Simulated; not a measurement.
# Run report: In16Ga15As32, single-point calculation (part 1 of 2)

The run: single-point calculation of In16Ga15As32 (defect cell, 63 atoms in the cell). Method and program: DFT PBE, scalar-relativistic, plane waves, PAW, spin-polarised.

The structure derives from a Materials Project entry.

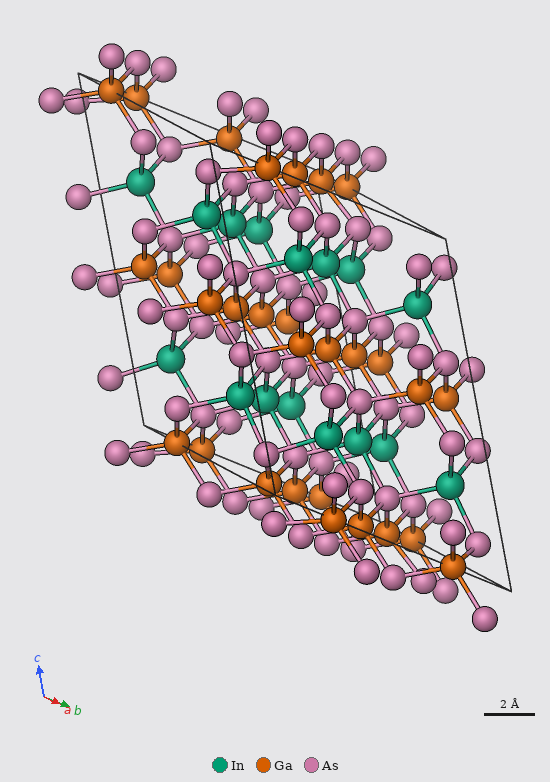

**Figure 1.** The input geometry (ball-and-stick view of the cell of the calculation, seen at an oblique angle; bonded neighbours outside the cell are drawn too). An atom can appear more than once, as a periodic image. Near neighbours in the periodic cell (some may lie outside the picture): In has 4 As at 2.65 to 2.69 Å; Ga has 4 As at 2.49 to 2.54 Å; As has 2 Ga at 2.52 to 2.54 Å and 2 In at 2.65 to 2.69 Å; As has 1 Ga at 2.49 Å and 2 In at 2.66 Å.

Input:
```yaml
crystal:
  lattice:
    - [-8.450002, -8.450002, 0.0]
    - [8.450002, -8.450002, 0.0]
    - [0.0, 8.450002, 11.924296]
  atoms:
    - { symbol: In, position: [0.626478184, 0.1268506845, 0.2432575572] }
    - { symbol: In, position: [0.8737528713, 0.3764138132, 0.7492546159] }
    - { symbol: In, position: [0.6337500285, 0.1234598968, 0.7570307678] }
    - { symbol: In, position: [0.8662873061, 0.3665538228, 0.2432138091] }
    - { symbol: In, position: [0.6232257755, 0.633504401, 0.7568989665] }
    - { symbol: In, position: [0.876690866, 0.8766164387, 0.2431916651] }
    - { symbol: In, position: [0.1163680178, 0.1162793921, 0.2431342589] }
    - { symbol: In, position: [0.3753499187, 0.3729505921, 0.7492920004] }
    - { symbol: In, position: [0.6260221258, 0.6271246702, 0.250854726] }
    - { symbol: In, position: [0.8734564954, 0.8838380964, 0.7571212884] }
    - { symbol: In, position: [0.1263184258, 0.1238576667, 0.7492457416] }
    - { symbol: In, position: [0.3735775271, 0.3746133668, 0.2509207687] }
    - { symbol: In, position: [0.1228976221, 0.6254363217, 0.7492285244] }
    - { symbol: In, position: [0.3770498604, 0.8762154109, 0.2509146537] }
    - { symbol: In, position: [0.1244957632, 0.6237063059, 0.2509350899] }
    - { symbol: In, position: [0.3833455107, 0.8733133542, 0.7568453413] }
    - { symbol: Ga, position: [-0.0019552107, 0.2481889701, 0.4962838168] }
    - { symbol: Ga, position: [0.7503719175, 0.0004717742, 0.498681616] }
    - { symbol: Ga, position: [-0.0032757886, 0.2467782518, -0.0033349716] }
    - { symbol: Ga, position: [0.7496179318, 0.5019374773, 0.5015337894] }
    - { symbol: Ga, position: [8.65947e-05, 0.7532717743, 0.0035050587] }
    - { symbol: Ga, position: [0.24995371, 1.64455e-05, 7.91086e-05] }
    - { symbol: Ga, position: [0.4998935672, 0.2500251682, 0.5000748714] }
    - { symbol: Ga, position: [0.7499637534, 0.5000243506, 8.15094e-05] }
    - { symbol: Ga, position: [-0.0001223764, 0.7500787804, 0.5000729355] }
    - { symbol: Ga, position: [0.2517955874, -0.000257942, 0.5015389744] }
    - { symbol: Ga, position: [0.5032300898, 0.2502166634, 0.0035002308] }
    - { symbol: Ga, position: [0.2481385968, 0.4982131179, 0.498580316] }
    - { symbol: Ga, position: [0.4998510526, 0.7498636058, -0.0032863348] }
    - { symbol: Ga, position: [0.2498710135, 0.5000040238, 6.74275e-05] }
    - { symbol: Ga, position: [0.5018413474, 0.7519616812, 0.5038545283] }
    - { symbol: As, position: [0.8157240733, 0.0658530003, 0.3808584922] }
    - { symbol: As, position: [0.8180691726, 0.0681798077, 0.9015810284], spin: 0.2 }
    - { symbol: As, position: [0.5683850364, 0.3166332473, 0.3841964916] }
    - { symbol: As, position: [0.8177143986, 0.5683626417, 0.8855010833] }
    - { symbol: As, position: [0.3154952367, 0.0675747168, 0.3840805323] }
    - { symbol: As, position: [0.5676099428, 0.3171435593, 0.88549121] }
    - { symbol: As, position: [0.8174355609, 0.5656624201, 0.3840760488] }
    - { symbol: As, position: [0.3182742409, 0.0678355016, 0.8855065766] }
    - { symbol: As, position: [0.582905613, 0.8330352174, 0.9011603908], spin: 0.2 }
    - { symbol: As, position: [0.0649738072, 0.3150151482, 0.3808191208] }
    - { symbol: As, position: [0.3161327254, 0.5662343539, 0.8833107149] }
    - { symbol: As, position: [0.5680909579, 0.8181910541, 0.3866459775] }
    - { symbol: As, position: [0.0668684375, 0.3169709241, 0.8831596996] }
    - { symbol: As, position: [0.3184142073, 0.5685098212, 0.3866250364] }
    - { symbol: As, position: [0.0671089704, 0.8176400323, 0.8855302405] }
    - { symbol: As, position: [0.0664694047, 0.8185346302, 0.3841582185] }
    - { symbol: As, position: [0.9318720713, 0.4316597255, 0.6135389409] }
    - { symbol: As, position: [0.6824286818, 0.1816539819, 0.6160599315] }
    - { symbol: As, position: [0.9323041054, 0.4316922977, 0.1146542627] }
    - { symbol: As, position: [0.681799412, 0.1668521454, 0.0988707802], spin: 0.2 }
    - { symbol: As, position: [0.9165848162, 0.9318378087, 0.0987131539], spin: 0.2 }
    - { symbol: As, position: [0.4334240252, 0.434446984, 0.6160392639] }
    - { symbol: As, position: [0.6821908476, 0.68289904, 0.1146947192] }
    - { symbol: As, position: [0.9315243644, 0.9325753327, 0.616100591] }
    - { symbol: As, position: [0.1815213836, 0.1819995216, 0.613524759] }
    - { symbol: As, position: [0.432882156, 0.4338066879, 0.1169253221] }
    - { symbol: As, position: [0.6842691221, 0.6851745556, 0.6193366131] }
    - { symbol: As, position: [0.1816157584, 0.1823543163, 0.1146562761] }
    - { symbol: As, position: [0.4328457161, 0.9322499308, 0.114710784] }
    - { symbol: As, position: [0.1837309144, 0.6830444237, 0.116984866] }
    - { symbol: As, position: [0.4350188119, 0.934368416, 0.6193104658] }
    - { symbol: As, position: [0.1843293151, 0.6835329154, 0.6159673557] }
magnetization:
  spin_polarized: true
basis:
  ecutwfc: 420
  fft_grid_basis: typed
kpoints:
  mp_grid: { grid: [1, 1, 1] }
hamiltonian:
  xc: pbe
  pseudopotentials: { kind: paw }
scf:
  occupations: { method: gaussian, width: 0.05 }
output:
  forces: true
  stress: false
  eigenvalues: true
  bader: true
  write_density: true
  volumetric_format: npy
  populations: true
```

Hardware: 8 threads of Arm Neoverse V2, 24 GiB of memory available, shared host.

Run as:
```bash
dft run input.yaml --threads 8 --pin off --max-ram 16384MiB --backend cpu --events-out ev --progress --plain --runs-dir out
```

The program's output:
```
Engine: dft, aarch64-unknown-linux-gnu
Pseudopotentials: kind: paw
Pseudopotential: In, paw, valence charge 13, recommended cutoff 420 eV (normal), In.paw
Pseudopotential: Ga, paw, valence charge 13, recommended cutoff 420 eV (normal), Ga.paw
Pseudopotential: As, paw, valence charge 15, recommended cutoff 420 eV (normal), As.paw
Functional definition: PBE
  parameter kappa = 0.804
  parameter beta = 0.06672455060314922
  exchange = pbe_x(kappa = kappa, mu = beta*pi^2/3)
  correlation = pbe_c(beta = beta)
Crystal: 63 atoms, lattice volume = 1702.850 Å³
Basis set: ecut = 420 eV, 33395 PW (Γ), exchange–correlation on 160×160×200 points (8 copies of the dense FFT grid, shifted against one another)
Bands: 531, of which v1, the nominal top of the filled ones, is band 442 counted from 1 (441 counted from 0)
Symmetry: 1 space group operations
Space group: P1 (ITA 1), of the structure as read, at distance tolerance 1.2e-4 Å
Magnetic group: BNS 1.1 (UNI 1), of the structure as read, at distance tolerance 1.2e-4 Å
k-points: 1
Non-local potential: In, projectors of the file, l = 0: 2, l = 1: 2, l = 2: 2, l = 3: 2
Non-local potential: Ga, projectors of the file, l = 0: 2, l = 1: 2, l = 2: 3, l = 3: 1
Non-local potential: As, projectors of the file, l = 0: 2, l = 1: 2, l = 2: 3, l = 3: 1
PAW form: soft (Blöchl's): semilocal exchange-correlation on the pseudo side does not see the compensation charge
PAW one-centre angular grid: In, 590 points (default); XC on 64 Gauss nodes
PAW one-centre angular grid: Ga, 590 points (default); XC on 64 Gauss nodes
PAW one-centre angular grid: As, 590 points (default); XC on 64 Gauss nodes
Initial density: superposition of atomic densities (chi_scale 0.1, normalization cell)
Starting moments: Σ|m| = 0.8 μB on 4 of 63 sites
Initial wavefunctions: pseudopotential atomic-orbital guess
Functional: x = pbe(κ = 0.804, μ = 0.2195149727645171), c = pbe(β = 0.06672455060314922)
iter 1 solved again at ethr=2.67e-3 eV; its pass at ethr=3.10e-3 eV (dr2=2.36e1 eV) is discarded
SCF iter   1: F=—  HF=-301724.489641 eV  |F-HF|=—  |Δ(HF+E_count)|=         —  Δρ=1.60e-2 (↑1.59e-2 ↓1.60e-2)  dr2=2.36e1  dr2_m=1.96e-1  M=0.212 μB ∫|m|=0.239 μB  β_m=0.30  ethr=2.67e-3  ⟨swp⟩=2.0  Hψ=5068  notcnv=0
preconditioner: auto → Kerker (q_TF=auto, 2.445 Å⁻¹)  [metal: Δε(μ)=0.007 eV  Ē_g=13.363 eV  σ=0.050 eV  W_gap=0.08  n_scr=436 (ndim 8)  ℏωp=21.4 eV  f_vac=0.013  D(μ)=38.41/eV (n_scr^D=234)]
spin=Collinear: Kerker preconditioning applied to the charge; magnetization (m = ρ↑ − ρ↓) channel mixes plain (no charge-response kernel on spin).
SCF iter   2: F=—  HF=-301721.829175 eV  |F-HF|=—  |Δ(HF+E_count)|=    2.66e0  Δρ=1.22e-2 (↑1.22e-2 ↓1.22e-2)  dr2=1.33e1  dr2_m=9.69e-2  M=0.226 μB ∫|m|=0.257 μB  β_m=0.30  ethr=2.67e-3  ⟨swp⟩=2.0  Hψ=1140  notcnv=0
preconditioner: auto → Resta (q_TF=auto, 2.445 Å⁻¹)  ε∞=3.5  [insulator: Δε(μ)=0.106 eV  Ē_g=13.530 eV  σ=0.050 eV  W_gap=0.60  n_scr=436 (ndim 8)  ℏωp=21.4 eV  f_vac=0.016  D(μ)=35.53/eV (n_scr^D=218)  ε∞_Penn≈3.5]
spin=Collinear: Resta preconditioning applied to the charge; magnetization (m = ρ↑ − ρ↓) channel mixes plain (no charge-response kernel on spin).
SCF iter   3: F=—  HF=-301719.182246 eV  |F-HF|=—  |Δ(HF+E_count)|=    2.65e0  Δρ=3.66e-3 (↑3.42e-3 ↓3.66e-3)  dr2=9.08e-1  dr2_m=4.81e-2  M=0.145 μB ∫|m|=0.192 μB  β_m=0.30  ethr=1.50e-3  ⟨swp⟩=3.0  Hψ=1602  notcnv=0
SCF iter   4: F=—  HF=-301719.073354 eV  |F-HF|=—  |Δ(HF+E_count)|=   1.09e-1  Δρ=2.31e-3 (↑2.11e-3 ↓2.31e-3)  dr2=2.65e-1  dr2_m=2.38e-2  M=0.147 μB ∫|m|=0.189 μB  β_m=0.30  ethr=1.03e-4  ⟨swp⟩=2.0  Hψ=1798  notcnv=0  defer=126
SCF iter   5: F=—  HF=-301719.110340 eV  |F-HF|=—  |Δ(HF+E_count)|=   3.70e-2  Δρ=1.54e-3 (↑1.41e-3 ↓1.54e-3)  dr2=8.31e-2  dr2_m=1.18e-2  M=0.141 μB ∫|m|=0.179 μB  β_m=0.30  ethr=3.00e-5  ⟨swp⟩=2.0  Hψ=1311  notcnv=0  defer=126
SCF iter   6: F=—  HF=-301719.168534 eV  |F-HF|=—  |Δ(HF+E_count)|=   5.82e-2  Δρ=8.93e-4 (↑8.60e-4 ↓8.93e-4)  dr2=2.11e-2  dr2_m=5.86e-3  M=0.133 μB ∫|m|=0.168 μB  β_m=0.30  ethr=9.41e-6  ⟨swp⟩=2.0  Hψ=1452  notcnv=0  defer=126
SCF iter   7: F=—  HF=-301719.188040 eV  |F-HF|=—  |Δ(HF+E_count)|=   1.95e-2  Δρ=5.21e-4 (↑5.21e-4 ↓4.58e-4)  dr2=2.06e-3  dr2_m=2.91e-3  M=0.128 μB ∫|m|=0.161 μB  β_m=0.30  ethr=2.39e-6  ⟨swp⟩=2.0  Hψ=1500  notcnv=0  defer=126
Mixer restart at iter 7: flushing history
spin-set hold released at iteration 7 (site moments contracting): the magnetisation degrees of freedom join the quasi-Newton model from the next iteration; the mixer history was flushed
SCF iter   8: F=—  HF=-301719.188825 eV  |F-HF|=—  |Δ(HF+E_count)|=   7.84e-4  Δρ=3.61e-4 (↑3.61e-4 ↓3.22e-4)  dr2=1.11e-3  dr2_m=1.45e-3  M=0.122 μB ∫|m|=0.153 μB  β_m=0.61  ethr=2.34e-7  ⟨swp⟩=2.0  Hψ=1579  notcnv=0  defer=126
SCF iter   9: F=—  HF=-301719.191005 eV  |F-HF|=—  |Δ(HF+E_count)|=   2.18e-3  Δρ=6.47e-5 (↑6.47e-5 ↓5.36e-5)  dr2=3.42e-4  dr2_m=1.87e-5  M=0.102 μB ∫|m|=0.126 μB  β_m=0.56  ethr=1.26e-7  ⟨swp⟩=2.0  Hψ=1442  notcnv=0  defer=126
SCF iter  10: F=—  HF=-301719.191147 eV  |F-HF|=—  |Δ(HF+E_count)|=   1.41e-4  Δρ=3.43e-5 (↑2.81e-5 ↓3.43e-5)  dr2=8.92e-5  dr2_m=6.16e-6  M=0.094 μB ∫|m|=0.116 μB  β_m=0.73  ethr=3.87e-8  ⟨swp⟩=2.0  Hψ=1780  notcnv=0  defer=126
SCF iter  11: F=—  HF=-301719.191601 eV  |F-HF|=—  |Δ(HF+E_count)|=   4.55e-4  Δρ=2.58e-5 (↑2.58e-5 ↓1.81e-5)  dr2=7.06e-5  dr2_m=3.75e-6  M=0.083 μB ∫|m|=0.102 μB  β_m=0.75  ethr=1.01e-8  ⟨swp⟩=2.0  Hψ=1660  notcnv=0  defer=126
SCF iter  12: F=—  HF=-301719.191650 eV  |F-HF|=—  |Δ(HF+E_count)|=   4.85e-5  Δρ=1.51e-5 (↑1.21e-5 ↓1.51e-5)  dr2=7.26e-6  dr2_m=2.37e-6  M=0.070 μB ∫|m|=0.086 μB  β_m=0.77  ethr=8.00e-9  ⟨swp⟩=2.0  Hψ=1413  notcnv=0  defer=126
SCF iter  13: F=—  HF=-301719.191662 eV  |F-HF|=—  |Δ(HF+E_count)|=   1.23e-5  Δρ=1.07e-5 (↑1.07e-5 ↓9.81e-6)  dr2=5.80e-7  dr2_m=1.59e-6  M=0.058 μB ∫|m|=0.071 μB  β_m=0.85  ethr=8.22e-10  ⟨swp⟩=2.0  Hψ=1652  notcnv=0  defer=126
SCF iter  14: F=—  HF=-301719.191668 eV  |F-HF|=—  |Δ(HF+E_count)|=   5.54e-6  Δρ=8.82e-6 (↑8.25e-6 ↓8.82e-6)  dr2=3.94e-7  dr2_m=1.11e-6  M=0.048 μB ∫|m|=0.059 μB  β_m=0.93  ethr=6.57e-11  ⟨swp⟩=3.0  Hψ=1975  notcnv=0  defer=126
SCF iter  15: F=—  HF=-301719.191674 eV  |F-HF|=—  |Δ(HF+E_count)|=   5.88e-6  Δρ=6.69e-6 (↑6.69e-6 ↓6.35e-6)  dr2=4.76e-7  dr2_m=6.33e-7  M=0.036 μB ∫|m|=0.045 μB  β_m=0.96  ethr=4.46e-11  ⟨swp⟩=3.0  Hψ=1988  notcnv=0  defer=126
SCF iter  16: F=—  HF=-301719.191680 eV  |F-HF|=—  |Δ(HF+E_count)|=   5.92e-6  Δρ=3.73e-6 (↑3.52e-6 ↓3.73e-6)  dr2=8.16e-7  dr2_m=1.53e-7  M=0.018 μB ∫|m|=0.022 μB  β_m=0.85  ethr=4.46e-11  ⟨swp⟩=3.0  Hψ=2034  notcnv=0  defer=126
SCF iter  17: F=—  HF=-301719.191681 eV  |F-HF|=—  |Δ(HF+E_count)|=   1.55e-6  Δρ=8.73e-7 (↑8.73e-7 ↓7.46e-7)  dr2=3.27e-8  dr2_m=4.33e-9  M=0.002 μB ∫|m|=0.003 μB  β_m=0.88  ethr=1.13e-11  ⟨swp⟩=8.0  Hψ=5795  notcnv=0
SCF iter  18: F=-301719.191681 eV  HF=-301719.191681 eV  |F-HF|=1.98e-9  |Δ(HF+E_count)|=   4.00e-8  Δρ=2.23e-7 (↑2.01e-7 ↓2.23e-7)  dr2=2.75e-9  dr2_m=2.68e-10  M=0.000 μB ∫|m|=0.000 μB  ethr=3.70e-12  ⟨swp⟩=3.0  Hψ=2760  notcnv=0
SCF 1 converged in 18 iterations: F = -301719.191681 eV  dr2 = 2.75e-9
  greatest PAW one-centre occupation: 0.999 electrons in one spin orbital (limit 2), on the As atom at site 32 (counted from 0), in its partial waves of l = 2
```

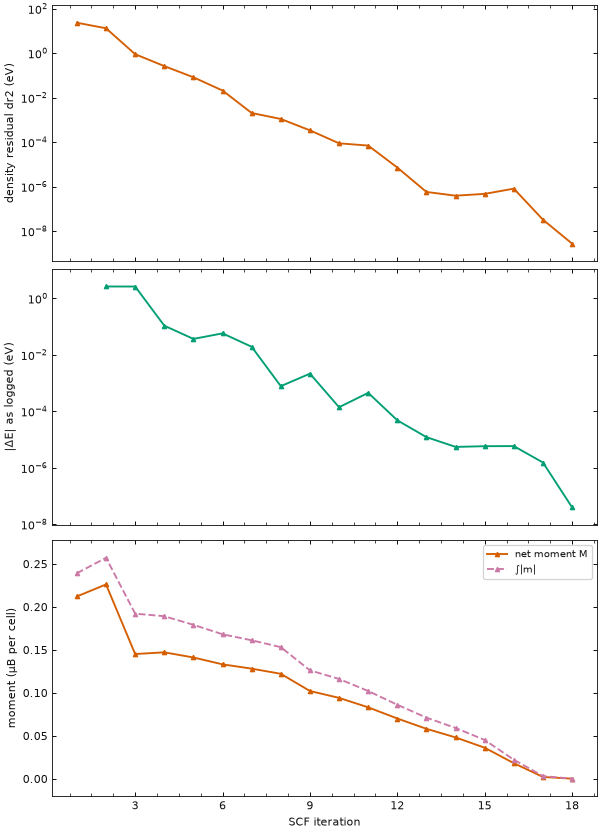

**Figure 2.** Convergence of the self-consistent field: density residual dr2, size of the energy change and magnetic moment against the SCF iteration. The residual falls almost steadily, with no more than small rises. The net moment goes from 0.2 to 0.0 μB per cell, and ∫|m| falls to zero.

```
WARN: the starting moments were not kept: the SCF closed with an absolute magnetisation of 4.2e-4 μB, where they sum to 0.8 μB in size (4 sites). That is at most 0.1 of that sum. Measured as dr2_m measures the in/out step, that magnetisation stands 2.0e-9 eV from none, at or under the dr2_threshold of 1.0e-7 eV: it is no larger than a step whose dr2_m would equal this threshold. The system may hold no moment; this SCF shows only that its start led to no more than that. To try another start: raise the starting moments (crystal.atoms[].spin, magnetization.per_species, magnetization.initial_magnetization, or on a non-collinear deck that types none of these the spinor_matrix: blocks that start its atoms; where the total moment is fixed, keep their sum and leave initial_magnetization as it is; typed ones take the place of any that the run laid by itself, positive ones on a crystal's lanthanoids without a Hubbard term where scf.initial_density.shell_occupations: [] is typed) or, if the notice of its spin-set hold's release reads "site moments contracting" or "site moments show no strong build", lengthen the hold (scf.mixing.spin_hold: { on: { confirm: 4 } }). Each may lead to a state that holds a moment. A second SCF, from the converged charge density, with the starting moments and any scf.initial_density.shell_occupations laid on it anew, would have followed, and was not run: the deck does not ask for one (magnetization.retry_lost_moments is false, the default). To let it run, set magnetization.retry_lost_moments: true and run the deck again, where that key's refused combinations let it; where memory then withholds it, that run's warning says so.
SCF converged after 18 iterations
Magnetization: 0.0003 μB (441.5002 up, 441.4998 down)
Absolute magnetization: 0.0004 μB (∫|ρ↑−ρ↓|, with the PAW one-centre terms)
Spin contamination: 0.0000 ħ² per cell (⟨S²⟩ above its minimum at these occupations)
```

Cost: the run behind this (63 atoms in its input) needed 2.1 min of wall time on 8 threads of Arm Neoverse V2. The machine was shared, so the time is rough. The program was a development build.
